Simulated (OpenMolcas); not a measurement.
**Nb³⁺ among point charges: CASSCF levels and susceptibility**

Aim: the splitting of the states of Nb³⁺ in the field of 6 point charges, its lowest levels with spin-orbit coupling and its magnetic susceptibility.

The numbers are computed with OpenMolcas 26.06 (state-averaged CASSCF, spin-orbit coupling by RASSI with atomic mean-field integrals), except any that are marked as measured or tabulated.

1 further run of the same task is left out (it didn't finish).

### 1 What is computed

* Species: Nb³⁺ (niobium, Z = 41, 38 electrons)
* Basis: ANO-RCC-VDZP [6s5p3d1f], 43 functions
* Scalar Hamiltonian: DKH2, point nucleus
* Inactive shells: 1s 2s 2p 3s 3p 3d 4s 4p
* Active space: 2 electrons in 5 orbitals (4d)
* Some configurations of this space: 4d2
* Orbitals: optimised for each spin and parity, averaged over all roots

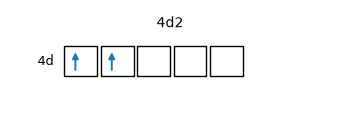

Occupation of the outer shells (arrows by Hund's rule).

The ion sits among 6 point charges of -1.7 e arranged as a tetragonal octahedron (D4h), 2.01 Å from the ion, with the axial distance 1.769 Å. The active orbitals were held to one l.

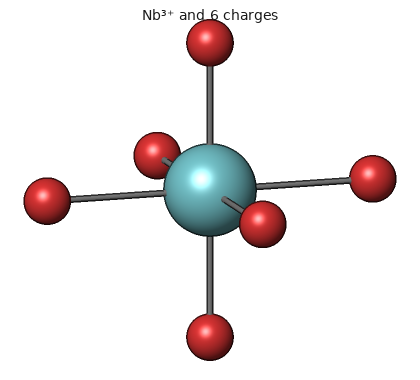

The ion and the point charges (red).

Each step is its own input file, run in one work folder so that later steps find the files of earlier ones. Labels, J, g values, rates, χT and fits are worked out afterwards by a script from the matrices that RASSI stores. The input lists half of the charges; inversion (Group=XYZ) makes the rest.

### 2 Basis and integrals

a.inp reads:

```
&GATEWAY
Coord
1

Nb 0.0 0.0 0.0
Basis=ANO-RCC-VDZP
Group=XYZ
NoMove
AngMom=0.0 0.0 0.0
AMFI
XField
3 Angstrom 0
2.010000 0.000000 0.000000 -1.700000
0.000000 2.010000 0.000000 -1.700000
0.000000 0.000000 1.768800 -1.700000
&SEWARD
```

Started as:

```sh
OMP_NUM_THREADS=1 MOLCAS_MEM=1689 MOLCAS_PROJECT=a pymolcas a.inp > a.log
```

Standard output:

```text
Basis set label: NB.ANO-RCC...6S5P3D1F.

      Electronic valence basis set:
      ------------------
      Associated Effective Charge  41.000000 au
      Associated Actual Charge     41.000000 au
      Nuclear Model: Point charge

      Shell  nPrim  nBasis  Cartesian Spherical Contaminant
         s      21       6        X
         p      18       5        X
         d      13       3                 X
         f       6       1                 X
                  Relativistic Douglas-Kroll-Hess integrals:
                    - DKH order of Hamiltonian: 2
                    - DKH order of Properties : 0
                  Atomic mean-field integrals
```

### 3 CASSCF: triplets of even parity, 10 roots

a.inp reads:

```
&RASSCF
FileOrb=start.orb
Symmetry=1
Spin=3
nActEl=2 0 0
Inactive=9 9
Ras2=5 0
CIRoot=10 10 1
SDav=10
CIMx=300
Iter=120 100
PrWF=0.3
OrbListing=Nothing
MaxOrb=0
SupSym
1
15 4 5 6 7 8 10 11 12 13 14 17 18 19 20 21
0
>>> COPY $Project.JobIph JOB001
```

start.orb holds the contracted functions of the basis, ordered by shell, or the orbitals of the step before.

Standard output, cut to the lines that bear on the results:

```text
[...]
      Number of active orbitals                  5
[...]
      Spin quantum number                      1.0
[...]
      Active orbitals                            5   0
[...]
      Number of CSFs                            10
      Number of root(s) required                10
[...]
      Convergence after  7 iterations
[...]
      Natural orbitals and occupation numbers for root  1
      sym 1:   0.986387   0.986387   0.013613   0.013613  -0.000000
      Natural orbitals and occupation numbers for root  2
      sym 1:   0.986387   0.013613   0.000000   0.986387   0.013613
      Natural orbitals and occupation numbers for root  3
      sym 1:   0.070270   0.929730  -0.000000   0.929730   0.070270
::    RASSCF root number  1 Total energy:  -3823.73301787
::    RASSCF root number  2 Total energy:  -3823.73301787
::    RASSCF root number  3 Total energy:  -3823.71290003
[...]
::    RASSCF root number  7 Total energy:  -3823.62843480
::    RASSCF root number  8 Total energy:  -3823.57166554
::    RASSCF root number  9 Total energy:  -3823.57166554
::    RASSCF root number 10 Total energy:  -3823.54311357
```

### 4 CASSCF: singlets of even parity, 15 roots

a.inp reads:

```
&RASSCF
FileOrb=start.orb
Symmetry=1
Spin=1
nActEl=2 0 0
Inactive=9 9
Ras2=5 0
CIRoot=15 15 1
SDav=15
CIMx=300
Iter=120 100
PrWF=0.3
OrbListing=Nothing
MaxOrb=0
SupSym
1
15 4 5 6 7 8 10 11 12 13 14 17 18 19 20 21
0
>>> COPY $Project.JobIph JOB002
```

Standard output, cut to the lines that bear on the results:

```text
[...]
      Number of active orbitals                  5
[...]
      Spin quantum number                      0.0
[...]
      Active orbitals                            5   0
[...]
      Number of CSFs                            15
      Number of root(s) required                15
[...]
      Convergence after  7 iterations
[...]
      Natural orbitals and occupation numbers for root  1
      sym 1:   1.779891   0.107326   0.005457   0.107326   0.000000
      Natural orbitals and occupation numbers for root  2
      sym 1:   0.986374   0.986374   0.000000   0.013626   0.013626
      Natural orbitals and occupation numbers for root  3
      sym 1:   0.986374   0.013626   0.000000   0.986374   0.013626
::    RASSCF root number  1 Total energy:  -3823.70446342
::    RASSCF root number  2 Total energy:  -3823.69141841
::    RASSCF root number  3 Total energy:  -3823.69141841
[...]
::    RASSCF root number 12 Total energy:  -3823.54595147
::    RASSCF root number 13 Total energy:  -3823.51692165
::    RASSCF root number 14 Total energy:  -3823.48480824
::    RASSCF root number 15 Total energy:  -3823.38401428
```

### 5 State interaction with spin-orbit coupling

a.inp reads:

```
&RASSI
NrOfJobIphs=2 10 15
1 2 3 4 5 6 7 8 9 10
1 2 3 4 5 6 7 8 9 10 11 12 13 14 15
IphNames
JOB001
JOB002
EJob
SpinOrbit
DIPRint=1.0
SOCoupling=1000.0
Subsets=2
Property=9
'ANGMOM' 1 'ANGMOM' 2 'ANGMOM' 3 'MLTPL  1' 1 'MLTPL  1' 2 'MLTPL  1' 3
'AMFI' 1 'AMFI' 2 'AMFI' 3
SOProperty=3
'ANGMOM' 1 'ANGMOM' 2 'ANGMOM' 3
```

Started as:

```sh
OMP_NUM_THREADS=1 MOLCAS_MEM=1689 MOLCAS_PROJECT=a pymolcas a.inp > a.log
```

Standard output, cut to the lines that bear on the results:

```text
SPIN-FREE ENERGIES:
  (Shifted by EMIN (a.u.) =      -3823.7330178685)
 SF State       Relative EMIN(au)   Rel lowest level(eV)    D:o, cm**(-1)      L_eff
     1             0.0000000000        0.0000000000              0.0000         2.8
     2             0.0000000000        0.0000000000              0.0000         2.8
     3             0.0201178366        0.5474342234           4415.3548         2.9
    11             0.0285544465        0.7770060733           6266.9766         3.1
    12             0.0415994602        1.1319789793           9130.0262         3.0
    13             0.0415994602        1.1319789793           9130.0262         3.0
    14             0.0644427290        1.7535759883          14143.5442         3.0
    15             0.0649754748        1.7680727423          14260.4684         3.1
     4             0.0769524731        2.0939834689          16889.1157         2.8
     5             0.0769524731        2.0939834689          16889.1157         2.8
[...]
Eigenvalues of complex Hamiltonian:
   -----------------------------------
  (Shifted by EMIN (a.u.) =      -3823.7330178685)
 SO State       Relative EMIN(au)   Rel lowest level(eV)    D:o, cm**(-1)     J-value
     1            -0.0018280188        0.0000000000              0.0000         1.9
     2            -0.0017591244        0.0018747121             15.1206         1.9
     3            -0.0002508344        0.0429173736            346.1520         2.1
     4            -0.0002508344        0.0429173736            346.1520         2.1
     5             0.0010618830        0.0786382337            634.2601         1.9
     6             0.0014454550        0.0890757601            718.4445         2.0
     7             0.0198986188        0.5912119282           4768.4458         3.2
     8             0.0200500247        0.5953318938           4801.6755         3.0
     9             0.0200500247        0.5953318938           4801.6755         3.0
    10             0.0287396164        0.8317877300           6708.8205         2.0
    11             0.0413232967        1.1742071139           9470.6191         2.4
[...]
```

These steps took 7.7 s in all on 1 thread, shared host.

Spin-free states, with their symmetry labels:

```
state  degeneracy  E (cm-1)  free-ion L (%)
   3E           2         0          F (89)
  3A2           1      4415          F (96)
  1A1           1      6267          G (55)
   1E           2      9130          D (54)
  1B2           1     14144          D (53)
  1B1           1     14260          G (53)
   3E           2     16889          F (91)
  3A2           1     19902          P (96)
  1A1           1     22744          G (61)
  3B2           1     22953         F (100)
  1A2           1     24084         G (100)
   1E           2     27106          G (63)
  1B2           1     34079          G (53)
   3E           2     35413          P (80)
   1E           2     41056          G (90)
  3B1           1     41679         F (100)
  1A1           1     47428          G (42)
  1B1           1     54476          D (53)
  1A1           1     76597          S (44)
```

With spin-orbit coupling:

```csv
E (cm-1),Degeneracy,Label,2S+1,g
0.0,1,B1,3,
15.1,1,B2,3,
346.2,2,E,3,0.00 0.00 2.62
634.3,1,A1,3,
718.4,1,A2,3,
4768,1,A1,3,
4802,2,E,3,0.00 0.00 3.93
6709,1,A1,1,
9471,2,E,1,0.00 0.00 1.14
14438,1,B2,1,
14626,1,B1,1,
17182,1,B1,3,
17243,1,B2,3,
17325,2,E,3,0.00 0.00 1.25
17432,1,A2,3,
17447,1,A1,3,
20311,2,E,3,0.00 0.00 3.97
20317,1,A1,3,
23141,1,A1,1,
23363,2,E,3,0.00 0.00 3.75
23366,1,B1,3,
24506,1,A2,1,
27515,2,E,1,0.00 0.00 2.82
34381,1,B2,1,
```

Principal g values are given for doublets only; a zero marks a field direction without first-order Zeeman splitting.

Powder χT (cm³ K/mol): 0.01 at 2 K, 0.02 at 5 K, 0.04 at 10 K, 0.07 at 20 K, 0.13 at 50 K, 0.22 at 100 K, 0.32 at 150 K, 0.40 at 200 K, 0.48 at 250 K, 0.56 at 300 K.

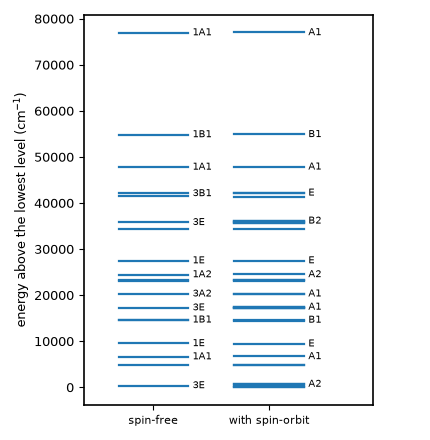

The states in the field without (left) and with (right) spin-orbit coupling.

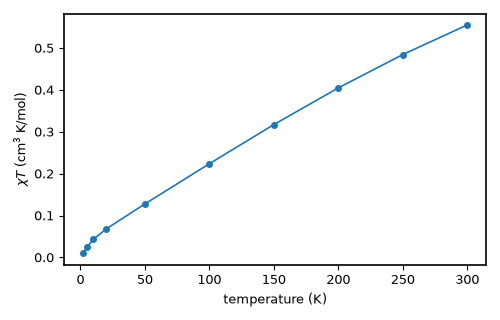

χT against temperature.

Orbitals of the lowest block (energies include the constant potential of the surroundings):

```
shell     space  energy (hartree)  mean occupation  ⟨r²⟩ (bohr²)
   1s  inactive         -699.6485            2.000       0.00172
   2s  inactive          -99.2299            2.000        0.0292
   2p  inactive          -88.2459            6.000        0.0231
   3s  inactive          -16.4084            2.000         0.222
   3p  inactive          -12.7079            6.000         0.228
   3d  inactive           -6.6389           10.000         0.224
   4s  inactive           -1.0371            2.000          1.52
   4p  inactive            0.0614            6.000          1.86
   4d      RAS2                              2.000          4.32
```

### 6 What came out

| quantity | value |
| --- | --- |
| method | CASSCF |
| spin-free ground state | 3E, 2-fold in its orbital part |
| first state of the same spin within the active space | 3A2 at 4420 cm⁻¹ |
| lowest level | 1-fold B1 |
| next level | 15.1 cm⁻¹ |
| χT at 300 K | 0.56 cm³ K/mol |
| effective moment at 300 K | 2.11 μB |

The spin-free ground state (3E) comes to 89 % from free-ion F terms and keeps the highest spin of the shell. χT at 300 K is 0.56, against 1.00 cm³ K/mol for the spin alone, so spin-orbit coupling lowers it. The field of point charges can differ much from that of real complexes. This is an electrostatic model: the charges have no orbitals.
